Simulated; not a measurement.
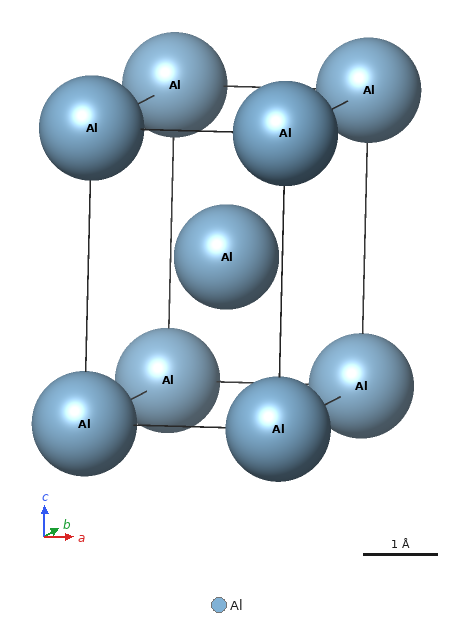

Fig. 1: The structure as given in the input (spheres-only view of the reduced cell, seen slightly off an axis).

# Al: single-point calculation

- system: Al (2 atoms in the cell)
- method: DFT PBE, scalar-relativistic, plane waves, PAW, no spin polarisation

The structure derives from a Materials Project entry. It belongs to a series of runs on one base structure; here: band edges of the strained film's bulk.

### Log
```
Engine: dft, aarch64-unknown-linux-gnu
Pseudopotentials: kind: paw
Pseudopotential: Al, paw, valence charge 3, recommended cutoff 420 eV (normal), Al.paw
Functional definition: PBE
  parameter kappa = 0.804
  parameter beta = 0.06672455060314922
  exchange = pbe_x(kappa = kappa, mu = beta*pi^2/3)
  correlation = pbe_c(beta = beta)
Crystal: 2 atoms, lattice volume = 32.047 Å³
Basis set: ecut = 420 eV, 621 PW (Γ), exchange–correlation on 54×80×40 points (8 copies of the dense FFT grid, shifted against one another)
Bands: 7, of which v1, the nominal top of the filled ones, is band 3 counted from 1 (2 counted from 0)
Symmetry: 4 space group operations
Space group: P-1 (ITA 2), of the structure as read, at distance tolerance 3.2e-5 Å
k-points: 725 of 1449
Non-local potential: Al, projectors of the file, l = 0: 2, l = 1: 2, l = 2: 1
PAW form: soft (Blöchl's): semilocal exchange-correlation on the pseudo side does not see the compensation charge
PAW one-centre angular grid: Al, 110 points (default); XC on 64 Gauss nodes
Initial density: superposition of atomic densities (neutral atoms: chi_scale 0, normalization atom), corrected by the library's trained network
Initial wavefunctions: pseudopotential atomic-orbital guess
Functional: x = pbe(κ = 0.804, μ = 0.2195149727645171), c = pbe(β = 0.06672455060314922)
SCF iter   1: F=—  HF=-1074.973676 eV  |F-HF|=—  |Δ(HF+E_count)|=         —  Δρ=8.42e-4  dr2=2.02e-4  ethr=1.77e-3  ⟨swp⟩=5.1  Hψ=40221  notcnv=0
preconditioner: auto → none  [metal: Δε(μ)=0.005 eV  Ē_g=9.161 eV  σ=0.100 eV  W_gap=0.03  n_scr=2 (ndim 8)  ℏωp=16.1 eV  f_vac=0.000  D(μ)=0.60/eV (n_scr^D=2)  sad-step TF]
SCF iter   2: F=—  HF=-1074.973737 eV  |F-HF|=—  |Δ(HF+E_count)|=   6.06e-5  Δρ=5.12e-4  dr2=7.91e-5  ethr=3.36e-6  ⟨swp⟩=1.6  Hψ=11456  notcnv=0
SCF iter   3: F=—  HF=-1074.973739 eV  |F-HF|=—  |Δ(HF+E_count)|=   2.41e-6  Δρ=2.77e-5  dr2=1.33e-7  ethr=1.32e-6  ⟨swp⟩=1.7  Hψ=6192  notcnv=0
iter 4 did not close the SCF: its close was put off for the readings that it lacked (scf_convergence_deferred on its scf_iter line)
SCF iter   4: F=-1074.973740 eV  HF=-1074.973740 eV  |F-HF|=6.27e-9  |Δ(HF+E_count)|=   2.04e-7  Δρ=4.72e-6  dr2=3.46e-9  ethr=2.21e-9  ⟨swp⟩=2.0  Hψ=6671  notcnv=0
iter 5 did not close the SCF: its close was put off for the readings that it lacked (scf_convergence_deferred on its scf_iter line)
SCF iter   5: F=-1074.973740 eV  HF=-1074.973740 eV  |F-HF|=3.64e-12  |Δ(HF+E_count)|=   6.45e-9  Δρ=3.68e-7  dr2=3.26e-11  ethr=5.77e-11  ⟨swp⟩=2.0  Hψ=7119  notcnv=0
SCF iter   6: F=-1074.973740 eV  HF=-1074.973740 eV  |F-HF|=2.27e-13  |Δ(HF+E_count)|=  2.05e-12  Δρ=2.91e-8  dr2=2.28e-13  ethr=1.00e-12  ⟨swp⟩=1.4  Hψ=14120  notcnv=0
SCF 1 converged in 6 iterations: F = -1074.973740 eV  dr2 = 2.28e-13
  greatest PAW one-centre occupation: 0.448 electrons in one spin orbital (limit 2), on the Al atom at site 1 (counted from 0), in its partial waves of l = 0
```

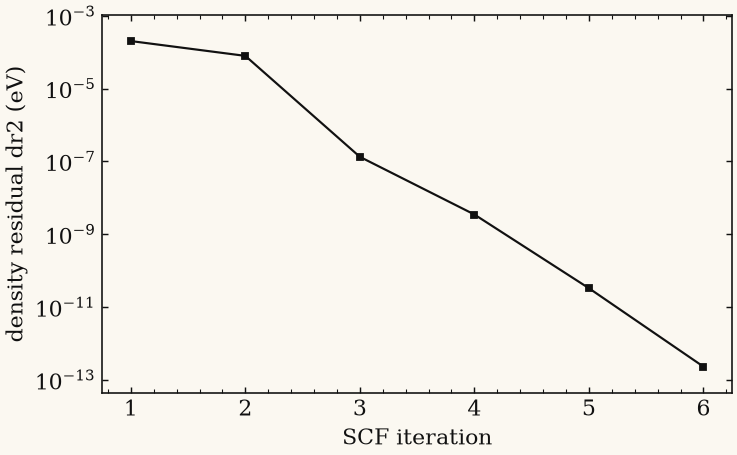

Fig. 2: Convergence of the self-consistent field: density residual dr2 against the SCF iteration. The residual falls at every step.

```
SCF converged after 6 iterations
Free energy (F): -1074.973740 eV
Harris-Foulkes:  -1074.973740 eV  (|F-HF|=2.27e-13)
Internal energy: -1074.970728 eV  (E = F + TS)
E sigma→0 (E₀):  -1074.972234 eV
Entropy (-TS):   -0.003012 eV (-1.506 meV/atom)
Fermi energy:    8.251005 eV
--- Per-component energies (eV) ---
  E_band       = 22.451776
  E_kinetic    = 46.496958
  E_local      = 20.513827  (includes V_loc(G=0)·N_el)
  E_nonlocal   = 20.827595
  E_hartree    = 0.245155
  E_xc         = -79.872269
  E_vxc        = -58.443416  (∫ρ·V_xc dr)
  E_paw        = -934.805556  (= ΣΔE_a)
  E_vpaw       = -7.433495  (= ΣTr[D̂ρ^β])
  E_aug_tail   = -0.000004  (compensation charges beyond the density's cutoff)
  E_ewald      = -148.376434
  E_smearing   = -0.003012  (= −TS)
  E_closure    = 0.000000  (closes the sum)
  Σ components = -1074.973740   (vs F -1074.973740, Δ=0.00e0)
--- Forces (eV/Å), atoms counted from 1 ---
  atom   1  Al     0.00000000     0.00000000    -0.00000000
  atom   2  Al    -0.00000000     0.00000000    -0.00000000
  max |Σ_I F_I| component: 1.18e-30 eV/Å
--- Stress (GPa, compression-positive) ---
        4.415224      -0.185216      -0.062079
       -0.185216       4.740755       0.006969
       -0.062079       0.006969      -0.035383
  P = ⅓ Tr σ = 3.0402 GPa (30.402 kbar)
--- Band table (eV; the first three rows and the last of 725) ---
  k-point 0: bands = ["-3.0816", "5.0789", "6.4033", "13.6760", "14.1522", "14.4317", "17.8578"]
  k-point 1: bands = ["-2.9567", "4.3314", "7.3785", "12.6925", "14.0849", "15.3646", "18.0672"]
  k-point 2: bands = ["-2.5825", "3.3785", "9.0126", "11.7313", "13.4184", "15.9231", "17.0069"]
  k-point 724: bands = ["1.9062", "2.3945", "5.1902", "6.1234", "16.4596", "18.1026", "18.2659"]
```

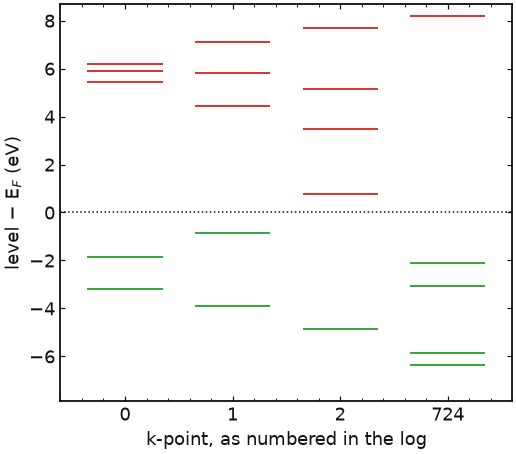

Fig. 3: Kohn–Sham levels near the Fermi level (dotted) at the few k-points that the log prints; levels within 0.02 eV of each other stand side by side. The system is metallic on the full mesh.

This output came from the following input.

### Input file
```yaml
crystal:
  lattice:
    - [3.8927044214, 8.71e-07, -0.0029372859]
    - [1.2318e-06, 5.5051159861, 0.0032650189]
    - [-1.9474798014, 1.3771650933, 1.4977102329]
  atoms:
    - { symbol: Al, position: [0.0, 0.5, 0.0] }
    - { symbol: Al, position: [0.0, 0.0, 0.0] }
basis:
  ecutwfc: 420
kpoints:
  mp_grid: { grid: [9, 7, 23] }
hamiltonian:
  xc: pbe
scf:
  occupations: { method: gaussian, width: 0.1 }
output:
  forces: true
  stress: true
  eigenvalues: true
```

Launched with:
```bash
dft run input.yaml --threads 4 --pin off --max-ram 8192MiB --backend cpu --events-out ev --progress --plain --runs-dir out
```

### Key numbers

| quantity | value |
| --- | --- |
| outcome | converged |
| space group (tolerance 0.01 Å) | Immm (71) |
| electrons treated | 6 |
| free energy | −1074.9737 eV |
| Fermi energy | 8.251 eV |
| gap on the k-point mesh | none (metallic) |
| pressure | 3.04 GPa |
| largest force (length of the vector) | under 0.001 eV/Å |
| hardware | 4 threads of Arm Neoverse V1, 24 GiB of memory available, shared host |
| wall time | 2.9 s (CPU time 11 s) |
| peak memory | 0.47 GiB |
